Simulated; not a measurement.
## Run report: Mo₄S₈O₃, geometry relaxation (part 4 of 6)

The same run, continued: Mo₄S₈O₃ (slab, 15 atoms in the cell); DFT PBE+D3(BJ), scalar-relativistic, plane waves, PAW, no spin polarisation; cutoff 420 eV, 3×3×1 k-mesh, Gaussian smearing of 0.05 eV. The structure derives from an entry of the Crystallography Open Database. The input holds or restrains some coordinates. It belongs to a series of runs on one base structure; here: 1 O3 a cell, upright, over a bridge S-S site.

Geometry of the input (Å; fractional positions):
```
6.3059  0.0000  0.0000
-3.1529  5.4611  0.0000
0.0000  0.0000  23.3747
S  0.6667  0.3333  0.3422
S  0.6667  0.8333  0.3422
S  0.1667  0.3333  0.3422
S  0.1667  0.8333  0.3422
Mo 0.3333  0.1667  0.4093
Mo 0.3333  0.6667  0.4093
Mo 0.8333  0.1667  0.4093
Mo 0.8333  0.6667  0.4093
S  0.6667  0.3333  0.4764
S  0.6667  0.8333  0.4764
S  0.1667  0.3333  0.4764
S  0.1667  0.8333  0.4764
O  0.9167  0.0784  0.6457
O  0.9162  -0.0218  0.5942
O  0.9167  0.0833  0.5496
```

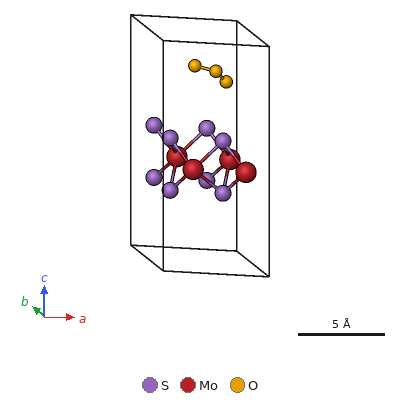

*The geometry at step 25 of the log (ball-and-stick view of the cell of the calculation, with the vacuum cut short, seen slightly off an axis).*

### Trajectory as extended XYZ, continued
```
15
Lattice="6.3059 0.0000 0.0000 -3.1529 5.4611 0.0000 0.0000 0.0000 23.3747" Properties=species:S:1:pos:R:3:forces:R:3 step=17 energy=-28748.82742
S     3.1529    1.8204    8.0000    0.0132  -0.0023   0.0230
S     1.5765    4.5509    8.0000    0.0201   0.0169   0.0106
S     0.0000    1.8204    8.0000    0.0013  -0.0071  -0.0012
S    -1.5765    4.5509    8.0000   -0.0118   0.0114  -0.0125
Mo    1.5777    0.9104    9.5685   -0.0014  -0.0011  -0.0005
Mo   -0.0006    3.6415    9.5664   -0.0046   0.0040   0.0022
Mo    4.7302    0.9107    9.5703    0.0068  -0.0035   0.0032
Mo    3.1542    3.6408    9.5695    0.0005   0.0033   0.0049
S     3.1537    1.8196   11.1392   -0.0012  -0.0024  -0.0016
S     1.5780    4.5490   11.1323   -0.0043   0.0127  -0.0086
S     0.0039    1.8255   11.1339   -0.0049  -0.0043  -0.0057
S    -1.5749    4.5506   11.1365    0.0047  -0.0015   0.0015
O     4.6131   -0.2590   15.6004    0.4464  -0.1186  -0.3645
O     5.6350   -0.4756   14.8487   -0.4399   0.3704  -0.1097
O     5.6915    0.1615   13.7219   -0.0245  -0.2775   0.4625
15
Lattice="6.3059 0.0000 0.0000 -3.1529 5.4611 0.0000 0.0000 0.0000 23.3747" Properties=species:S:1:pos:R:3:forces:R:3 step=18 energy=-28748.83480
S     3.1529    1.8204    8.0000    0.0139  -0.0005   0.0226
S     1.5765    4.5509    8.0000    0.0192   0.0167   0.0114
S     0.0000    1.8204    8.0000    0.0014  -0.0055  -0.0019
S    -1.5765    4.5509    8.0000   -0.0112   0.0105  -0.0121
Mo    1.5778    0.9104    9.5684   -0.0014  -0.0007   0.0005
Mo   -0.0006    3.6415    9.5664   -0.0011   0.0024   0.0043
Mo    4.7302    0.9108    9.5703    0.0061  -0.0042   0.0063
Mo    3.1542    3.6409    9.5697   -0.0001   0.0013  -0.0006
S     3.1537    1.8195   11.1392   -0.0017  -0.0004   0.0001
S     1.5778    4.5495   11.1323    0.0014   0.0028  -0.0113
S     0.0039    1.8252   11.1340   -0.0065  -0.0023  -0.0046
S    -1.5747    4.5507   11.1365    0.0019  -0.0039   0.0015
O     4.5475   -0.3099   15.5443    0.3091  -0.0433  -0.2547
O     5.6188   -0.4785   14.8575   -0.2819   0.1514  -0.0412
O     5.7056    0.1316   13.7253   -0.0500  -0.1208   0.2754
15
Lattice="6.3059 0.0000 0.0000 -3.1529 5.4611 0.0000 0.0000 0.0000 23.3747" Properties=species:S:1:pos:R:3:forces:R:3 step=19 energy=-28748.84412
S     3.1529    1.8204    8.0000    0.0130  -0.0016   0.0247
S     1.5765    4.5509    8.0000    0.0214   0.0168   0.0090
S     0.0000    1.8204    8.0000    0.0041  -0.0054  -0.0041
S    -1.5765    4.5509    8.0000   -0.0127   0.0103  -0.0130
Mo    1.5778    0.9101    9.5685    0.0003   0.0010  -0.0010
Mo   -0.0009    3.6416    9.5663    0.0015   0.0005  -0.0054
Mo    4.7305    0.9110    9.5703   -0.0042   0.0056  -0.0094
Mo    3.1544    3.6407    9.5697    0.0001  -0.0053  -0.0082
S     3.1533    1.8190   11.1397    0.0020   0.0032  -0.0050
S     1.5782    4.5506   11.1300   -0.0023  -0.0037   0.0198
S     0.0037    1.8254   11.1331   -0.0043  -0.0022   0.0058
S    -1.5749    4.5500   11.1369    0.0019   0.0032   0.0007
O     4.4290   -0.4173   15.4243    0.0246  -0.0116  -0.0498
O     5.5377   -0.5382   14.8039   -0.0319  -0.0084   0.0197
O     5.6915    0.1377   13.7245   -0.0091  -0.0027   0.0164
15
Lattice="6.3059 0.0000 0.0000 -3.1529 5.4611 0.0000 0.0000 0.0000 23.3747" Properties=species:S:1:pos:R:3:forces:R:3 step=20 energy=-28748.84999
S     3.1529    1.8204    8.0000    0.0114  -0.0012   0.0249
S     1.5765    4.5509    8.0000    0.0209   0.0169   0.0082
S     0.0000    1.8204    8.0000    0.0033  -0.0043  -0.0040
S    -1.5765    4.5509    8.0000   -0.0121   0.0108  -0.0111
Mo    1.5776    0.9103    9.5685    0.0017  -0.0024  -0.0003
Mo   -0.0008    3.6417    9.5664   -0.0033   0.0007  -0.0049
Mo    4.7304    0.9109    9.5703   -0.0054   0.0078  -0.0098
Mo    3.1543    3.6408    9.5696    0.0031  -0.0048  -0.0058
S     3.1531    1.8191   11.1399    0.0019   0.0024  -0.0054
S     1.5783    4.5511   11.1300   -0.0020  -0.0037   0.0160
S     0.0030    1.8253   11.1330   -0.0019  -0.0045   0.0104
S    -1.5751    4.5501   11.1369    0.0014   0.0042  -0.0015
O     4.3190   -0.5313   15.3175    0.0870   0.0161  -0.1214
O     5.4665   -0.6154   14.7626   -0.0252   0.0398  -0.0380
O     5.6871    0.1158   13.7271   -0.0809  -0.0779   0.1426
15
Lattice="6.3059 0.0000 0.0000 -3.1529 5.4611 0.0000 0.0000 0.0000 23.3747" Properties=species:S:1:pos:R:3:forces:R:3 step=21 energy=-28748.85510
S     3.1529    1.8204    8.0000    0.0095  -0.0011   0.0233
S     1.5765    4.5509    8.0000    0.0192   0.0162   0.0075
S     0.0000    1.8204    8.0000    0.0021  -0.0035  -0.0044
S    -1.5765    4.5509    8.0000   -0.0106   0.0110  -0.0104
Mo    1.5775    0.9104    9.5685    0.0027  -0.0046   0.0015
Mo   -0.0008    3.6416    9.5665   -0.0055   0.0016  -0.0018
Mo    4.7302    0.9110    9.5702   -0.0053   0.0062  -0.0058
Mo    3.1542    3.6408    9.5694    0.0034  -0.0025  -0.0001
S     3.1529    1.8193   11.1398    0.0014   0.0008  -0.0039
S     1.5783    4.5514   11.1302   -0.0026  -0.0032   0.0057
S     0.0023    1.8249   11.1331    0.0011  -0.0045   0.0118
S    -1.5752    4.5502   11.1369    0.0011   0.0038  -0.0032
O     4.2121   -0.6387   15.1993    0.1642   0.0642  -0.1983
O     5.3959   -0.6880   14.7177   -0.0017   0.0547  -0.0523
O     5.6832    0.0915   13.7313   -0.1790  -0.1390   0.2305
15
Lattice="6.3059 0.0000 0.0000 -3.1529 5.4611 0.0000 0.0000 0.0000 23.3747" Properties=species:S:1:pos:R:3:forces:R:3 step=22 energy=-28748.86032
S     3.1529    1.8204    8.0000    0.0077  -0.0022   0.0206
S     1.5765    4.5509    8.0000    0.0157   0.0145   0.0077
S     0.0000    1.8204    8.0000    0.0004  -0.0038  -0.0044
S    -1.5765    4.5509    8.0000   -0.0092   0.0111  -0.0108
Mo    1.5773    0.9105    9.5686    0.0024  -0.0053   0.0023
Mo   -0.0010    3.6412    9.5666   -0.0037   0.0026   0.0030
Mo    4.7300    0.9109    9.5701   -0.0020  -0.0018   0.0043
Mo    3.1542    3.6407    9.5692    0.0005   0.0022   0.0054
S     3.1528    1.8195   11.1397   -0.0003  -0.0009   0.0001
S     1.5781    4.5509   11.1303   -0.0011  -0.0046  -0.0111
S     0.0017    1.8243   11.1337    0.0033  -0.0016   0.0087
S    -1.5754    4.5503   11.1369    0.0003   0.0004  -0.0031
O     4.1168   -0.7421   15.0697    0.1656   0.0908  -0.1928
O     5.3343   -0.7443   14.6817    0.0628   0.1166  -0.1595
O     5.6703    0.0583   13.7231   -0.2408  -0.2149   0.3276
15
Lattice="6.3059 0.0000 0.0000 -3.1529 5.4611 0.0000 0.0000 0.0000 23.3747" Properties=species:S:1:pos:R:3:forces:R:3 step=23 energy=-28748.86696
S     3.1529    1.8204    8.0000    0.0078  -0.0047   0.0223
S     1.5765    4.5509    8.0000    0.0127   0.0134   0.0109
S     0.0000    1.8204    8.0000   -0.0005  -0.0075   0.0001
S    -1.5765    4.5509    8.0000   -0.0081   0.0102  -0.0111
Mo    1.5773    0.9103    9.5688    0.0003   0.0004   0.0013
Mo   -0.0014    3.6408    9.5667   -0.0020   0.0029   0.0022
Mo    4.7299    0.9109    9.5704    0.0025  -0.0025   0.0038
Mo    3.1543    3.6405    9.5691    0.0000   0.0028   0.0089
S     3.1528    1.8196   11.1397    0.0015  -0.0054   0.0035
S     1.5778    4.5499   11.1300   -0.0089   0.0162  -0.0239
S     0.0018    1.8237   11.1349   -0.0027  -0.0023  -0.0052
S    -1.5755    4.5503   11.1368    0.0027  -0.0019  -0.0014
O     4.0258   -0.8204   14.9162    0.2438   0.0636  -0.1978
O     5.2613   -0.8251   14.5807   -0.0081   0.2030  -0.1063
O     5.6568    0.0542   13.7169   -0.2370  -0.2884   0.2951
15
Lattice="6.3059 0.0000 0.0000 -3.1529 5.4611 0.0000 0.0000 0.0000 23.3747" Properties=species:S:1:pos:R:3:forces:R:3 step=24 energy=-28748.86048 accepted=F
S     3.1529    1.8204    8.0000    0.0027  -0.0011   0.0222
S     1.5765    4.5509    8.0000    0.0138   0.0132   0.0065
S     0.0000    1.8204    8.0000    0.0038  -0.0079  -0.0070
S    -1.5765    4.5509    8.0000   -0.0150   0.0134  -0.0112
Mo    1.5774    0.9102    9.5689   -0.0014   0.0000  -0.0015
Mo   -0.0020    3.6408    9.5663    0.0154  -0.0008   0.0073
Mo    4.7298    0.9115    9.5698    0.0035  -0.0189   0.0177
Mo    3.1543    3.6405    9.5695   -0.0088   0.0066  -0.0091
S     3.1530    1.8190   11.1400   -0.0083   0.0081   0.0030
S     1.5763    4.5515   11.1276    0.0138  -0.0384  -0.0007
S     0.0014    1.8236   11.1344    0.0060   0.0060   0.0036
S    -1.5752    4.5501   11.1369   -0.0135  -0.0021   0.0038
O     3.9586   -0.9047   14.7534    0.8671  -0.0072   0.0105
O     5.2498   -0.7979   14.6346   -0.8604   0.3202  -0.5146
O     5.6705    0.0082   13.7166   -0.0164  -0.2894   0.4681
15
Lattice="6.3059 0.0000 0.0000 -3.1529 5.4611 0.0000 0.0000 0.0000 23.3747" Properties=species:S:1:pos:R:3:forces:R:3 step=25 energy=-28748.87426
S     3.1529    1.8204    8.0000    0.0108  -0.0052   0.0262
S     1.5765    4.5509    8.0000    0.0116   0.0187   0.0150
S     0.0000    1.8204    8.0000   -0.0002  -0.0044   0.0056
S    -1.5765    4.5509    8.0000   -0.0071   0.0132  -0.0082
Mo    1.5774    0.9107    9.5688   -0.0035  -0.0035   0.0040
Mo   -0.0013    3.6412    9.5671   -0.0026   0.0013  -0.0029
Mo    4.7301    0.9112    9.5711   -0.0057   0.0013  -0.0102
Mo    3.1542    3.6407    9.5688   -0.0065   0.0075   0.0196
S     3.1525    1.8203   11.1401    0.0026  -0.0070  -0.0010
S     1.5771    4.5514   11.1305    0.0000  -0.0019  -0.0244
S     0.0017    1.8243   11.1348    0.0009  -0.0061   0.0027
S    -1.5761    4.5504   11.1372    0.0039   0.0008  -0.0066
O     4.0065   -0.8745   14.8373    0.1937   0.0462  -0.1505
O     5.2585   -0.8524   14.5723   -0.0253   0.1479  -0.0768
O     5.6785    0.0357   13.7353   -0.1723  -0.2088   0.2074
15
Lattice="6.3059 0.0000 0.0000 -3.1529 5.4611 0.0000 0.0000 0.0000 23.3747" Properties=species:S:1:pos:R:3:forces:R:3 step=26 energy=-28748.88116
S     3.1529    1.8204    8.0000    0.0080  -0.0041   0.0254
S     1.5765    4.5509    8.0000    0.0108   0.0168   0.0125
S     0.0000    1.8204    8.0000   -0.0007  -0.0064   0.0011
S    -1.5765    4.5509    8.0000   -0.0090   0.0129  -0.0090
Mo    1.5772    0.9106    9.5688   -0.0006  -0.0035   0.0031
Mo   -0.0015    3.6409    9.5669    0.0024   0.0037  -0.0006
Mo    4.7300    0.9112    9.5708   -0.0048  -0.0022  -0.0056
Mo    3.1541    3.6407    9.5689   -0.0080   0.0041   0.0108
S     3.1524    1.8200   11.1400    0.0005  -0.0013   0.0003
S     1.5765    4.5515   11.1295    0.0057  -0.0147  -0.0071
S     0.0014    1.8238   11.1348    0.0029  -0.0010   0.0034
S    -1.5761    4.5504   11.1369   -0.0013  -0.0004  -0.0023
O     3.9844   -0.9073   14.7497    0.2138   0.0146  -0.0870
O     5.2544   -0.8448   14.5815   -0.1671   0.0604  -0.0538
O     5.6964    0.0282   13.7493   -0.0521  -0.0783   0.1082
15
Lattice="6.3059 0.0000 0.0000 -3.1529 5.4611 0.0000 0.0000 0.0000 23.3747" Properties=species:S:1:pos:R:3:forces:R:3 step=27 energy=-28748.88835
S     3.1529    1.8204    8.0000    0.0065  -0.0050   0.0263
S     1.5765    4.5509    8.0000    0.0099   0.0150   0.0120
S     0.0000    1.8204    8.0000   -0.0007  -0.0079   0.0019
S    -1.5765    4.5509    8.0000   -0.0101   0.0117  -0.0076
Mo    1.5771    0.9104    9.5688   -0.0019  -0.0009   0.0026
Mo   -0.0016    3.6408    9.5668    0.0047   0.0019   0.0023
Mo    4.7299    0.9111    9.5708   -0.0009   0.0000  -0.0030
Mo    3.1540    3.6406    9.5690   -0.0042   0.0020   0.0057
S     3.1524    1.8197   11.1401    0.0001   0.0001   0.0007
S     1.5763    4.5511   11.1291    0.0020  -0.0096   0.0018
S     0.0013    1.8235   11.1348    0.0006  -0.0016   0.0025
S    -1.5762    4.5502   11.1369   -0.0027   0.0000  -0.0011
O     3.9453   -0.9411   14.6114    0.4181   0.0305  -0.0931
O     5.2305   -0.8710   14.5442   -0.3352   0.0866  -0.0745
O     5.7310    0.0284   13.7768   -0.0847  -0.1213   0.1225
15
Lattice="6.3059 0.0000 0.0000 -3.1529 5.4611 0.0000 0.0000 0.0000 23.3747" Properties=species:S:1:pos:R:3:forces:R:3 step=28 energy=-28748.89810
S     3.1529    1.8204    8.0000    0.0044  -0.0075   0.0289
S     1.5765    4.5509    8.0000    0.0100   0.0118   0.0111
S     0.0000    1.8204    8.0000   -0.0011  -0.0109   0.0036
S    -1.5765    4.5509    8.0000   -0.0116   0.0110  -0.0042
Mo    1.5770    0.9102    9.5690   -0.0026   0.0015   0.0012
Mo   -0.0015    3.6405    9.5669    0.0117  -0.0003   0.0079
Mo    4.7297    0.9107    9.5707    0.0073  -0.0044   0.0149
Mo    3.1539    3.6404    9.5693    0.0012   0.0007  -0.0048
S     3.1525    1.8192   11.1401   -0.0032   0.0024   0.0010
S     1.5766    4.5498   11.1292   -0.0028  -0.0136  -0.0080
S     0.0012    1.8230   11.1352    0.0004   0.0033  -0.0043
S    -1.5762    4.5500   11.1367   -0.0086  -0.0001   0.0017
O     3.9159   -0.9757   14.4259    0.4213   0.1051  -0.0636
O     5.1960   -0.8647   14.5190   -0.2161   0.0780  -0.1758
O     5.7698    0.0279   13.7889   -0.2097  -0.1769   0.1907
15
Lattice="6.3059 0.0000 0.0000 -3.1529 5.4611 0.0000 0.0000 0.0000 23.3747" Properties=species:S:1:pos:R:3:forces:R:3 step=29 energy=-28748.90874
S     3.1529    1.8204    8.0000    0.0066  -0.0105   0.0357
S     1.5765    4.5509    8.0000    0.0112   0.0094   0.0142
S     0.0000    1.8204    8.0000   -0.0023  -0.0172   0.0111
S    -1.5765    4.5509    8.0000   -0.0091   0.0108  -0.0013
Mo    1.5771    0.9100    9.5694   -0.0064   0.0056  -0.0044
Mo   -0.0014    3.6402    9.5668    0.0055   0.0014   0.0138
Mo    4.7297    0.9101    9.5715    0.0132   0.0081   0.0038
Mo    3.1543    3.6402    9.5696    0.0130  -0.0085  -0.0113
S     3.1526    1.8191   11.1407    0.0003  -0.0038   0.0004
S     1.5769    4.5475   11.1280   -0.0216   0.0280  -0.0265
S     0.0015    1.8227   11.1356   -0.0081  -0.0009  -0.0118
S    -1.5760    4.5502   11.1374   -0.0044  -0.0050  -0.0076
O     3.8810   -0.9500   14.2307    0.4430   0.0793  -0.0605
O     5.1578   -0.8860   14.3924   -0.1872   0.1661  -0.0965
O     5.7854    0.0660   13.7897   -0.2539  -0.2625   0.1409
15
Lattice="6.3059 0.0000 0.0000 -3.1529 5.4611 0.0000 0.0000 0.0000 23.3747" Properties=species:S:1:pos:R:3:forces:R:3 step=30 energy=-28748.91373
S     3.1529    1.8204    8.0000    0.0063  -0.0153   0.0356
S     1.5765    4.5509    8.0000    0.0151   0.0085   0.0082
S     0.0000    1.8204    8.0000   -0.0018  -0.0236   0.0068
S    -1.5765    4.5509    8.0000   -0.0095   0.0158  -0.0046
Mo    1.5771    0.9099    9.5698   -0.0056   0.0062  -0.0131
Mo   -0.0016    3.6398    9.5662    0.0110   0.0025   0.0171
Mo    4.7297    0.9101    9.5716    0.0163  -0.0016   0.0119
Mo    3.1549    3.6398    9.5695    0.0126  -0.0091  -0.0290
S     3.1529    1.8188   11.1411   -0.0055   0.0013   0.0017
S     1.5767    4.5457   11.1243    0.0002   0.0102  -0.0255
S     0.0015    1.8226   11.1355   -0.0042   0.0115  -0.0155
S    -1.5757    4.5504   11.1376   -0.0157  -0.0120  -0.0093
O     3.8741   -0.9206   14.0363   -0.2179  -0.1247   0.0837
O     5.1041   -0.8359   14.3616    0.1027   0.2127  -0.2566
O     5.7846    0.0740   13.7525    0.0962  -0.0819   0.1865
15
Lattice="6.3059 0.0000 0.0000 -3.1529 5.4611 0.0000 0.0000 0.0000 23.3747" Properties=species:S:1:pos:R:3:forces:R:3 step=31 energy=-28748.91846
S     3.1529    1.8204    8.0000    0.0045  -0.0169   0.0266
S     1.5765    4.5509    8.0000    0.0145   0.0122   0.0026
S     0.0000    1.8204    8.0000    0.0006  -0.0178   0.0009
S    -1.5765    4.5509    8.0000   -0.0078   0.0159  -0.0099
Mo    1.5768    0.9101    9.5694   -0.0029   0.0028  -0.0076
Mo   -0.0015    3.6401    9.5663    0.0074   0.0048   0.0125
Mo    4.7300    0.9108    9.5712    0.0072  -0.0039   0.0051
Mo    3.1550    3.6396    9.5687    0.0087  -0.0030  -0.0180
S     3.1526    1.8189   11.1407   -0.0037   0.0014   0.0004
S     1.5768    4.5472   11.1232   -0.0061   0.0095  -0.0262
S     0.0013    1.8230   11.1351   -0.0026   0.0048  -0.0045
S    -1.5765    4.5500   11.1369   -0.0085  -0.0065  -0.0050
O     3.8476   -0.9292   14.0215   -0.0142   0.0769  -0.0585
O     5.0831   -0.8624   14.3404    0.1753   0.0181   0.0192
O     5.7871    0.0640   13.7868   -0.1706  -0.0967   0.0618
15
Lattice="6.3059 0.0000 0.0000 -3.1529 5.4611 0.0000 0.0000 0.0000 23.3747" Properties=species:S:1:pos:R:3:forces:R:3 step=32 energy=-28748.91761 accepted=F
S     3.1529    1.8204    8.0000    0.0032  -0.0191   0.0174
S     1.5765    4.5509    8.0000    0.0138   0.0157  -0.0041
S     0.0000    1.8204    8.0000    0.0024  -0.0135  -0.0039
S    -1.5765    4.5509    8.0000   -0.0046   0.0162  -0.0176
Mo    1.5765    0.9102    9.5692    0.0005   0.0019  -0.0041
Mo   -0.0014    3.6404    9.5662   -0.0020   0.0055   0.0077
Mo    4.7302    0.9114    9.5709   -0.0015   0.0007  -0.0097
Mo    3.1551    3.6393    9.5678    0.0072  -0.0037  -0.0066
S     3.1523    1.8190   11.1403    0.0012  -0.0018  -0.0007
S     1.5770    4.5481   11.1213   -0.0197   0.0289  -0.0126
S     0.0011    1.8235   11.1348   -0.0055  -0.0072   0.0078
S    -1.5773    4.5498   11.1363    0.0035  -0.0019  -0.0018
O     3.8207   -0.9034   13.9911   -0.0985  -0.0942  -0.0147
O     5.0580   -0.8962   14.3060    0.0834   0.2139  -0.0130
O     5.7643    0.0679   13.8278    0.0181  -0.1398   0.0549
15
Lattice="6.3059 0.0000 0.0000 -3.1529 5.4611 0.0000 0.0000 0.0000 23.3747" Properties=species:S:1:pos:R:3:forces:R:3 step=33 energy=-28748.92006
S     3.1529    1.8204    8.0000    0.0024  -0.0191   0.0173
S     1.5765    4.5509    8.0000    0.0130   0.0154  -0.0045
S     0.0000    1.8204    8.0000    0.0020  -0.0126  -0.0044
S    -1.5765    4.5509    8.0000   -0.0050   0.0172  -0.0165
Mo    1.5765    0.9102    9.5691    0.0004   0.0007  -0.0030
Mo   -0.0015    3.6404    9.5663    0.0022   0.0031   0.0061
Mo    4.7301    0.9114    9.5708    0.0004  -0.0035   0.0007
Mo    3.1551    3.6394    9.5678    0.0029   0.0000  -0.0074
S     3.1523    1.8191   11.1403   -0.0021   0.0012   0.0004
S     1.5768    4.5485   11.1216   -0.0039   0.0040  -0.0035
S     0.0010    1.8234   11.1350   -0.0008   0.0008   0.0022
S    -1.5773    4.5498   11.1363   -0.0019  -0.0017  -0.0001
O     3.8386   -0.9213   14.0105   -0.0666  -0.0056  -0.0176
O     5.0714   -0.8750   14.3425    0.1105   0.0826  -0.0316
O     5.7805    0.0586   13.8119   -0.0534  -0.0824   0.0618
```

Run time: the PBE+D3(BJ) relaxation behind this (15 atoms in its input) took 11 min (wall time) on 4 threads of Intel Xeon Platinum 8488C (Sapphire Rapids), with a peak memory of 1.7 GiB. Command: `dft run input.yaml --threads 4 --pin off --max-ram 10240MiB --backend cpu --events-out ev --progress --plain --runs-dir out`. The host was shared with other jobs. The program was a development build.
